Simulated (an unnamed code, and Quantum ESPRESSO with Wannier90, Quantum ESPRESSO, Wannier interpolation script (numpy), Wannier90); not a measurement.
## FeNi3 in the unnamed code and in Quantum ESPRESSO with Wannier90

The same cell of FeNi3 goes through two programs. Which numbers are robust?

Program: unnamed code, and Quantum ESPRESSO with Wannier90. Level of theory: PBE, plane waves, spinors with spin–orbit coupling; Wannier interpolation. Results are calculated unless marked as measured.

## Step 1: Set-up

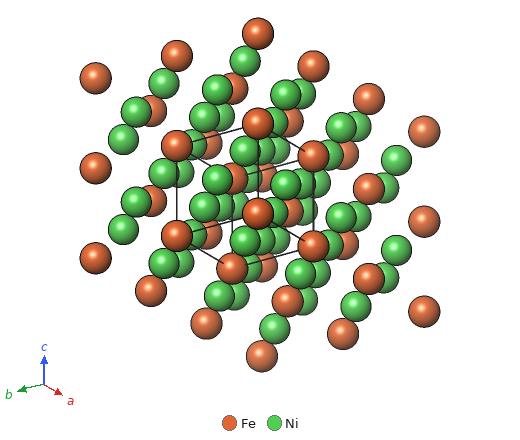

The cell as given, from a free direction (iron orange, nickel green). 3×2×2 cells are drawn. Some periodic images of atoms are drawn too.

Structure file:

```cif
data_structure
_symmetry_space_group_name_H-M 'P 1'
_symmetry_Int_Tables_number 1
_cell_length_a 3.5450
_cell_length_b 3.5450
_cell_length_c 3.5450
_cell_angle_alpha 90.000
_cell_angle_beta 90.000
_cell_angle_gamma 90.000
_cell_volume 44.55
loop_
_atom_site_label
_atom_site_type_symbol
_atom_site_fract_x
_atom_site_fract_y
_atom_site_fract_z
_atom_site_occupancy
Fe1 Fe 0.00000 0.00000 0.00000 1
Ni2 Ni 0.00000 0.50000 0.50000 1
Ni3 Ni 0.50000 0.00000 0.50000 1
Ni4 Ni 0.50000 0.50000 0.00000 1
```

The cell is taken from the Crystallography Open Database. 

## Step 2: Self-consistent run, the unnamed code

Anomalous and spin Hall currents need spin–orbit coupling here, so the states are spinors from the start. The run fixes the density and the energy scale for the windows of the Wannier step. With the coupling on, the direction of the moments lowers the symmetry and decides which components may be finite. A path through the zone is solved too, as a test for the model.

Starting order: parallel moments, majority spin along (0.58, 0.58, 0.58).

input.yaml reads:

```yaml
crystal:
  lattice:
    - [3.545, 0.0, 0.0]
    - [0.0, 3.545, 0.0]
    - [0.0, 0.0, 3.545]
  atoms:
    - { symbol: Fe, position: [0.0, 0.0, 0.0], spin: 2.8, spin_axis: [0.57735027, 0.57735027, 0.57735027] }
    - { symbol: Ni, position: [0.0, 0.5, 0.5], spin: 0.8, spin_axis: [0.57735027, 0.57735027, 0.57735027] }
    - { symbol: Ni, position: [0.5, 0.0, 0.5], spin: 0.8, spin_axis: [0.57735027, 0.57735027, 0.57735027] }
    - { symbol: Ni, position: [0.5, 0.5, 0.0], spin: 0.8, spin_axis: [0.57735027, 0.57735027, 0.57735027] }
kpoints:
  mp_grid: { grid: [6, 6, 6] }
  band_path:
    path:
      - [0.0, 0.0, 0.0]
      - [0.0, 0.5, 0.0]
      - [0.5, 0.5, 0.0]
      - [0.0, 0.0, 0.0]
      - [0.5, 0.5, 0.5]
      - [0.0, 0.5, 0.0]
    npoints: 15
scf:
  occupations: { method: fermi_dirac, width: 0.05 }
  n_extra_bands: 36
  max_iter: 120
hamiltonian:
  xc: pbe
  pseudopotentials: { kind: nc_fr }
magnetization:
  noncollinear: true
  spin_orbit: true
basis:
  ecutwfc: 1070.0
output:
  write_bands: true
  eigenvalues: true
checkpoint:
  write: ck
```

Launch:

```sh
> dft run input.yaml --threads 8 --pin off --max-ram 16384MiB --backend cpu --events-out ev --progress --plain --runs-dir out
```

Numbers of over 12 decimals in the logs are rounded to 6 here.

What it wrote:

```text
Warning: basis.ecutwfc = 1070 eV is below the records' recommended 1333.357926 eV, and the density's cutoff is lower with it unless basis.ecutrho_ratio is high enough to keep the records' density cutoff: compare with a run at a higher cutoff
scf.n_extra_bands = 36 over 70 filled bands (N_el = 70.0): the run solves 106 bands
Engine: dft, aarch64-unknown-linux-gnu
Pseudopotentials: kind: nc_fr
[...]
k-point 0: bands = [... 66 lower, 18.8872, 18.9169, 18.9426, 19.6928, 19.6928, 19.9327, 19.9525, 19.9724, ... 32 higher]
  k-point 1: bands = [... 66 lower, 18.2574, 18.5037, 18.9168, 19.1495, 19.2199, 19.3777, 19.4106, 19.5935, ... 32 higher]
  k-point 2: bands = [... 66 lower, 17.7812, 17.8937, 18.0305, 18.2283, 18.8432, 18.8858, 18.9181, 19.3996, ... 32 higher]
  k-point 31: bands = [... 66 lower, 17.9998, 18.0015, 18.0131, 18.0134, 18.0134, 18.1507, 18.6785, 18.7002, ... 32 higher]
[key lines of the parts left out:]
SCF converged after 16 iterations
Magnetization: |M| = 4.9353 μB,  M = (+2.8494, +2.8494, +2.8494) μB
Free energy (F): -17105.871971 eV
Fermi energy:    18.602257 eV
```

Elapsed: 1.7 min, on 8 threads of Arm Neoverse N1, shared host; peak memory 2.5 GiB.

Numbers from this step:

```
Fermi energy  : 18.60 eV
magnetization : 4.935 μB
```

The run ends ferromagnetic, in the typed pattern.

The cutoff lies under the one recommended for these potentials, to save time; total energies need not be converged at it.

## Step 3: The Wannier set

The dense sums are done on a tight-binding model made from this coarse mesh. The frozen window covers the Fermi energy, where the model has to be best; the outer window reaches high to give the trial orbitals states to project on.

Trial orbitals: Fe 4s, Fe 4p, Fe 3d, Ni 4s, Ni 4p and Ni 3d (72 spinor functions). The windows are counted from the Fermi energy of the run before: outer to 48.0 eV above it, frozen to 3.0 eV.

input.yaml, the sections that differ from step 2:

```yaml
kpoints:
  mp_grid: { grid: [6, 6, 6] }
checkpoint:
  read: ck
  post_process_only: true
output:
  wannier:
    kmesh: [4, 4, 4]
    projections:
      - { species: Fe, l: s, shell: 4 }
      - { species: Fe, l: p, shell: 4 }
      - { species: Fe, l: d, shell: 3 }
      - { species: Ni, l: s, shell: 4 }
      - { species: Ni, l: p, shell: 4 }
      - { species: Ni, l: d, shell: 3 }
    seedname: w
    disentanglement:
      window: [9.29, 66.6]
      frozen_window: [9.29, 21.6]
      conv_tol: 1.0e-07
      mix: 0.5
    minimise: true
    conv_tol: 1.0e-05
    max_iter: 1500
    write_tb: true
    ahc: { kmesh: [12, 12, 12], sigma_tolerance_s_per_cm: 10.0 }
# crystal, scf, hamiltonian, magnetization, basis: as in step 2
```

What it wrote:

```text
[...]
Fe: the file doesn't list 4p, so it is added from the neutral free atom
Ni: the file doesn't list 4p, so it is added from the neutral free atom
[...]
Crystal: 4 atoms, lattice volume = 44.550 Å³
Basis set: ecut = 1070 eV, 3575 PW (Γ)
Bands: 106, of which v1, the nominal top of the filled ones, is band 70 counted from 1 (69 counted from 0)
Symmetry: 6 space group operations + 6 with time reversal
[...]
WARN: <dir> 17548 periodic images of 16530 elements of H(R) lie 4.88e-4 to 1.95e-3 Å beyond their element's nearest image, near the 9.77e-4 Å window within which an element is shared among its images; whether they share it moves the interpolated H(k) by 1.2e-1 eV (Frobenius norm, root mean square over the Brillouin zone); at the model's own mesh points H(k) does not change
[key lines of the parts left out:]
Magnetization: |M| = 4.9353 μB,  M = (+2.8494, +2.8494, +2.8494) μB
Free energy (F): -17105.871971 eV
Fermi energy:    18.602257 eV
```

Wall time 16 min (8 threads); peak memory 4.3 GiB.

Numbers from this step:

```
gauge-invariant spread                         : 38.96 Å²
total spread                                   : 49.72 Å²
line searches of the spread                    : 63
subspace iterations                            : 82
mean miss of frozen states between mesh points : 0.007210 eV
```

The run warns that some states missed the solver's threshold; the test on the path below shows whether that reached the model.

## Step 4: Berry-phase sums

The Berry curvature peaks sharply where spin–orbit coupling splits states near the Fermi energy, so the sum is repeated on finer meshes, and a temperature smooths the occupation step.

A script picks the subspace from the projections, lowers the spread by a short descent, and takes spin and orbital operators from the orthonormalised projections. Pairs of states closer than 0.02 eV are damped in the spin and orbital sums (the key broadening serves the optics alone). Meshes are rounded to multiples of the Wannier mesh, and the results are averaged over the point group, which imposes its zeros and equalities. The tops of the windows are set anew from the energies on the Wannier mesh. The key l_leaves_out drops the listed p shells from the orbital operator. Vectors are given as (σ_yz, σ_zx, σ_xy). The axis is that of the majority spin, which the programs print as a positive magnetization (up less down electrons); the magnetic moment of electrons points against their spin, so papers that count along it give the other sign.

berry.in reads:

```
seed = w
model = projections
fermi_energy = 18.60226
temperature = 300
threads = 8
electrons = 38
moments = 1.639 1.639 1.639  0.408 0.408 0.408  0.408 0.408 0.408  0.408 0.408 0.408
meshes = 20 20 20  40 40 40  60 60 60
reduce_mesh = true
outer_window = 9.29 66.21
frozen_window = 9.29 21.60
subspace_iterations = 15
spread_steps = 150
start = atomic
l_leaves_out = 2 7 8 9  # p shells of the metals
broadening = 0.05
plane = -0.5 -0.5 -0.0  1 0 0  0 1 0
plane_points = 61
node_window = 0.2
node_mesh = 10
tight_binding_limit = true
bands_file = bands.tsv
path = 0 0 0  0 0.5 0  0.5 0.5 0  0 0 0  0.5 0.5 0.5  0 0.5 0
check_window = 1.5
```

Launch:

```sh
> python berry.py berry.in
```

What it wrote:

```text
Wannier interpolation of Berry-phase quantities

 bands 168, functions 72, k-points 64 (4 4 4), neighbours 6
 states in the outer window: 113 to 135; frozen: 44 to 48
 subspace: Omega_I = 39.0153 A^2 after 15 iterations; least singular value of the projections 7.59e-02; spread descent 17 steps; share on the trial orbitals 0.9904
 total spread 63.7626 A^2
   n      centre (A)                     spread (A^2)
   1    0.0000    0.0000    0.0000     1.3757
   2    0.0000    0.0000    0.0000     1.3929
   3    0.0000    0.0000    0.0000     1.5463
   4    0.0000    0.0000    0.0000     1.5803
   5    0.0000    0.0000    0.0000     1.5463
   6    0.0000    0.0000    0.0000     1.5803
[...]
sums are averaged over 12 operations of the point group (6 with time reversal)
 Fermi level of the model for 38 electrons at 300 K: 18.6121 eV (+10 meV from the typed one)

 bands on the path within 1.5 eV of the Fermi level: miss against the run's own, r.m.s. 6.3 meV, largest 49 meV (2679 levels)
 model ready after 59 s

 anomalous Hall conductivity at the Fermi level (S/cm)
   mesh            T = 0: yz          zx          xy    |  T: yz          zx          xy       seconds   points summed
   20   20   20         94.5        94.5        94.5  |       201.0       201.0       201.0      32.9      8000
   40   40   40         68.6        68.6        68.6  |       -22.6       -22.6       -22.6      30.0      7424
   60   60   60         90.9        90.9        90.9  |       160.3       160.3       160.3      87.1     22016
 mesh 20 20 20: spin Hall z:xy x:yz y:zx    1242.4    1242.4    1242.4; orbital    1406.7    1406.7    1406.7; Nernst   0.044   0.044   0.044
 mesh 40 40 40: spin Hall z:xy x:yz y:zx    1229.1    1229.1    1229.1; orbital    1390.9    1390.9    1390.9; Nernst   3.515   3.515   3.515
 mesh 60 60 60: spin Hall z:xy x:yz y:zx    1146.7    1146.7    1146.7; orbital    1386.8    1386.8    1386.8; Nernst   0.272   0.272   0.272
 without the off-diagonal position elements, mesh 40 40 40, at T:       -20.3       -20.3       -20.3
 largest part removed by the averaging on the shifted mesh 20 20 20 (noise of model and mesh): ahc 149, shc 233, ohc 35

 at the Fermi level, T = 300 K: states below 38.000, density of states 3.404 /eV a cell
 anomalous Nernst conductivity yz zx xy (A/(m K)):     0.272     0.272     0.272
 plasma energies xx yy zz (eV):    5.618    5.618    5.618
 spin moment of the model (muB):    2.862    2.862    2.862
 orbital moment about the atoms (muB):   0.1113   0.1113   0.1113
 spin Hall conductivity ((hbar/e) S/cm); rows current, columns field
   x         0.0     -431.1      431.1
           502.3       -0.6     1146.7
          -502.3    -1146.7        0.6
   y         0.6     -502.3    -1146.7
           431.1        0.0     -431.1
          1146.7      502.3       -0.6
   z        -0.6     1146.7      502.3
         -1146.7        0.6     -502.3
          -431.1      431.1        0.0
 orbital (atom-centred) Hall conductivity ((hbar/e) S/cm); rows current, columns field
   x         0.0       -9.2        9.2
            19.5        1.2     1386.8
           -19.5    -1386.8       -1.2
   y        -1.2      -19.5    -1386.8
             9.2        0.0       -9.2
          1386.8       19.5        1.2
   z         1.2     1386.8       19.5
         -1386.8       -1.2      -19.5
            -9.2        9.2        0.0
[...]
curvature map on 61 x 61 points: largest |Omega| x y z (A^2)      846.6      846.6       71.6

 touching points of neighbouring bands within 0.2 eV: 19 found (69 s; the search isn't exhaustive)
    k (fractional)              lower band  E-EF (eV)  Chern number
  -0.4875  -0.4875  -0.4875       41       0.088       +1
   0.0746   0.0746  -0.0335       35      -0.006 line or unresolved
   0.0746  -0.0336   0.0746       35      -0.006 line or unresolved
  -0.0336   0.0746   0.0746       35      -0.006 line or unresolved
  -0.4314   0.4999  -0.2606       38      -0.098 line or unresolved
   0.4999  -0.4314  -0.2606       38      -0.098 line or unresolved
   0.4651   0.3917  -0.4661       38       0.021 line or unresolved
   0.3917   0.4651  -0.4661       38       0.021 line or unresolved
  -0.4661   0.4651   0.3917       38       0.021 line or unresolved
   0.4651  -0.4661   0.3917       38       0.021 line or unresolved
  -0.4660   0.3917   0.4651       38       0.021 line or unresolved
   0.3917  -0.4660   0.4651       38       0.021 line or unresolved
  -0.2606  -0.4314   0.4999       38      -0.098 line or unresolved
  -0.4314  -0.2606   0.4999       38      -0.098 line or unresolved
   0.4999  -0.2606  -0.4314       38      -0.098 line or unresolved
  -0.2606   0.4999  -0.4314       38      -0.098 line or unresolved
  -0.4775  -0.4775   0.3947       38      -0.048 line or unresolved
   0.3947  -0.4775  -0.4775       38      -0.048 line or unresolved
  -0.4775   0.3947  -0.4775       38      -0.048 line or unresolved

 done after 336 s
```

Elapsed: 5.6 min, on 8 threads; peak memory 0.95 GiB; 27 min of CPU time.

The model follows the run's bands within 1.5 eV of the Fermi energy to 6.3 meV r.m.s. and 49 meV at worst, inside the 50 and 400 meV that were set as limits.

On the meshes from coarse to fine the Hall conductivity along the spin axis at 300 K reads 348, -39 and 278 S/cm. The last step changes it by about 114 %, so the sum is not converged.

T = 300 K, mesh [60, 60, 60]. Anomalous Hall conductivity, yz = zx = xy against shift of the Fermi energy, zero at the neutral filling:

```csv
shift of the Fermi energy (eV),"anomalous Hall conductivity, yz = zx = xy (S/cm)"
-1.4,-277
-1.2,-484
-1.0,-1789
-0.8,-363
-0.6,-412
-0.4,-365
-0.2,-232
0.0,160
0.2,33.6
0.4,-662
0.6,-183
0.8,217
1.0,59.5
1.2,872
1.4,89.8
```

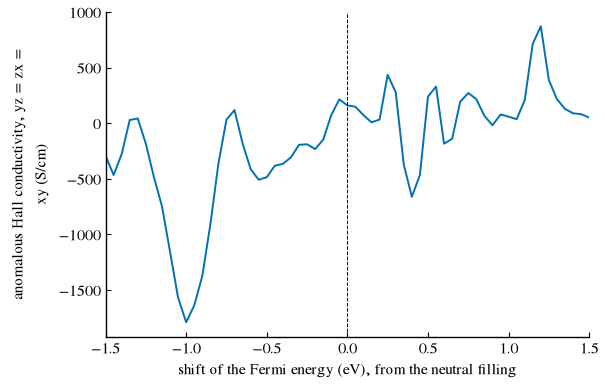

Anomalous Hall conductivity, yz = zx = xy, plotted against shift of the Fermi energy.

## Step 5: The state with spin–orbit coupling, Quantum ESPRESSO

The second program starts from the same cell and the same pattern of moments (typed as fractions of the valence charge, somewhat larger).

Starting order: parallel moments, majority spin along (0.58, 0.58, 0.58).

scf.in reads:

```
&control
  calculation = 'scf', prefix = 'w', outdir = './tmp', pseudo_dir = './pseudo'
/
&system
  ibrav = 0, nat = 4, ntyp = 2
  ecutwfc = 83
  occupations = 'smearing', smearing = 'fd', degauss = 0.003675
  nbnd = 107
  noncolin = .true., lspinorb = .true.
  starting_magnetization(1) = 0.262, angle1(1) = 54.7356, angle2(1) = 45.0000
  starting_magnetization(2) = 0.067, angle1(2) = 54.7356, angle2(2) = 45.0000
/
&electrons
  conv_thr = 1e-09, mixing_beta = 0.4, mixing_mode = 'plain', electron_maxstep = 100
/
CELL_PARAMETERS angstrom
 3.54500000 0.00000000 0.00000000
 0.00000000 3.54500000 0.00000000
 0.00000000 0.00000000 3.54500000
ATOMIC_SPECIES
 Fe 1.0 Fe.upf
 Ni 1.0 Ni.upf
ATOMIC_POSITIONS crystal
 Fe 0.00000000 0.00000000 0.00000000
 Ni 0.00000000 0.50000000 0.50000000
 Ni 0.50000000 0.00000000 0.50000000
 Ni 0.50000000 0.50000000 0.00000000
K_POINTS automatic
 6 6 6 0 0 0
```

Launch:

```sh
> OMP_NUM_THREADS=1 mpirun -n 8 pw.x -nk 8 -in scf.in > scf.out
```

What it wrote:

```text
[excerpt: banner, timings and solver notes left out]
Program PWSCF v.7.5 starts
     bravais-lattice index     =            0
     lattice parameter (alat)  =       6.6991  a.u.
     unit-cell volume          =     300.6390 (a.u.)^3
     number of atoms/cell      =            4
     number of atomic types    =            2
     number of electrons       =        70.00
     number of Kohn-Sham states=          107
[...]
Called by *egterg:
     Called by h_psi:
     General routines
     Parallel routines
=------------------------------------------------------------------------------=
   JOB DONE.
=------------------------------------------------------------------------------=
=------------------------------------------------------------------------------=
   JOB DONE.
=------------------------------------------------------------------------------=
[key lines of the parts left out:]
total magnetization       =     2.85     2.85     2.85 Bohr mag/cell
!    total energy              =   -1257.27693113 Ry
the Fermi energy is    18.6023 ev
convergence has been achieved in  13 iterations
```

Read from the output:

| Item | Value |
| --- | --- |
| Fermi energy | 18.60 eV |
| magnetization | 2.85, 2.85, 2.85 μB |
| absolute magnetization | 5.49 μB |

The run ends ferromagnetic, in the typed pattern.

## Step 6: Non-self-consistent run

This interface needs every point of a uniform mesh, without symmetry, and many empty states for the outer window.

nscf.in reads:

```
&control
  calculation = 'nscf', prefix = 'w', outdir = './tmp', pseudo_dir = './pseudo', verbosity = 'low'
/
&system
  ibrav = 0, nat = 4, ntyp = 2
  ecutwfc = 83
  occupations = 'smearing', smearing = 'fd', degauss = 0.003675
  nbnd = 178
  noncolin = .true., lspinorb = .true.
  starting_magnetization(1) = 0.262, angle1(1) = 54.7356, angle2(1) = 45.0000
  starting_magnetization(2) = 0.067, angle1(2) = 54.7356, angle2(2) = 45.0000
  nosym = .true., noinv = .true.
/
&electrons
  conv_thr = 1e-09, mixing_beta = 0.4, mixing_mode = 'plain', electron_maxstep = 100, diago_full_acc = .true.
/
CELL_PARAMETERS angstrom
 3.54500000 0.00000000 0.00000000
 0.00000000 3.54500000 0.00000000
 0.00000000 0.00000000 3.54500000
ATOMIC_SPECIES
 Fe 1.0 Fe.upf
 Ni 1.0 Ni.upf
ATOMIC_POSITIONS crystal
 Fe 0.00000000 0.00000000 0.00000000
 Ni 0.00000000 0.50000000 0.50000000
 Ni 0.50000000 0.00000000 0.50000000
 Ni 0.50000000 0.50000000 0.00000000
K_POINTS crystal
64
 0.0000000000 0.0000000000 0.0000000000 0.01562500
 0.0000000000 0.0000000000 0.2500000000 0.01562500
 0.0000000000 0.0000000000 0.5000000000 0.01562500
 ... (the rest of the uniform mesh)
```

Launch:

```sh
> OMP_NUM_THREADS=1 mpirun -n 8 pw.x -nk 8 -in nscf.in > nscf.out
```

What it wrote:

```text
[excerpt: banner, timings and solver notes left out]
[banner, memory and clock lines left out]
     bravais-lattice index     =            0
     lattice parameter (alat)  =       6.6991  a.u.
     unit-cell volume          =     300.6390 (a.u.)^3
     number of atoms/cell      =            4
     number of atomic types    =            2
     number of electrons       =        70.00
     number of Kohn-Sham states=          178
     kinetic-energy cutoff     =      83.0000  Ry
     charge density cutoff     =     332.0000  Ry
[...]
61.0119  61.0125  61.6058  62.0595  64.7660  64.7721  64.8416  65.0191
    65.3940  65.4259  65.6481  65.7164  66.3146  66.6547  66.7292  66.7481
    66.8843  66.9329  68.8532  68.8577  69.1100  69.1165  69.2227  69.2247
    70.1277  70.2126  70.3958  70.4873  73.0044  73.0400  73.0401  73.2142
    73.2154  73.3657
     the Fermi energy is    18.6046 ev
     (compare with:    18.6023 eV, computed in scf)
     XML data file, pseudopotentials, collected wavefunctions
```

## Step 7: The interface to Wannier90

Overlaps between neighbouring points give spreads and the position operator; the spin matrices serve the spin current.

pw2wan.in reads:

```
&inputpp
  outdir = './tmp', prefix = 'w', seedname = 'w'
  write_mmn = .true., write_amn = .true., write_spn = .true., spn_formatted = .true.
/
```

Launch:

```sh
> OMP_NUM_THREADS=1 mpirun -n 8 pw2wannier90.x -in pw2wan.in > pw2wannier90.out
```

What it wrote:

```text
[excerpt: banner, timings and solver notes left out]
[banner, memory and clock lines left out]
     Reading nscf_save data
     ./tmp/w.save/
     IMPORTANT: XC functional enforced from input :
     Exchange-correlation= PBE
                           (   1   4   3   4   0   0   0)
     Any further DFT definition will be discarded
     Please, verify this is what you really want
     Reading collected, re-writing distributed wavefunctions
      Spin CASE ( non-collinear )
  Wannier mode is: standalone
  -----------------
  *** Reading nnkp
  -----------------
[...]
0.000000    0.000000    0.000000  1  1  1    1.000000
[... cut ...]
  *** Compute  A projections
  Number of local k points =       64
  AMN calculated
  ---------------
  *** Compute  M
  ---------------
  Number of local k points =       64
  MMN calculated
  ------------------
  *** Compute  Spin
  ------------------
  Number of local k points =       64
  SPIN calculated
  *** Orbital terms are not computed
  *** SHC terms are not computed
  ----------------
  *** Write bands
  ----------------
  *** Plot info is not printed
  *** Parity info is not printed
  ------------
  *** Stop pp
  ------------
     Internal routines:
     Internal routines:
```

(Continued in part 2 of 2.)

[Logs and program files are shortened in this print: banners, set-up blocks, solver, clock and traceback lines can be left out without a mark of their own.]

[Logs are printed without paths, hosts, clocks, repeated set-up lines and the standing remarks that a program may print on its own settings, such as how far it seeks lower states.]

[Hosts, paths, dates, database ids (printed as entryN), source tags and the programs' standing remarks are cut or masked in the printed files.]

[Where a cell is said to come from a database of computed structures, the database is the Materials Project.]

[Lattice constants of own cells that a recipe calls measured were typed without a cited source.]
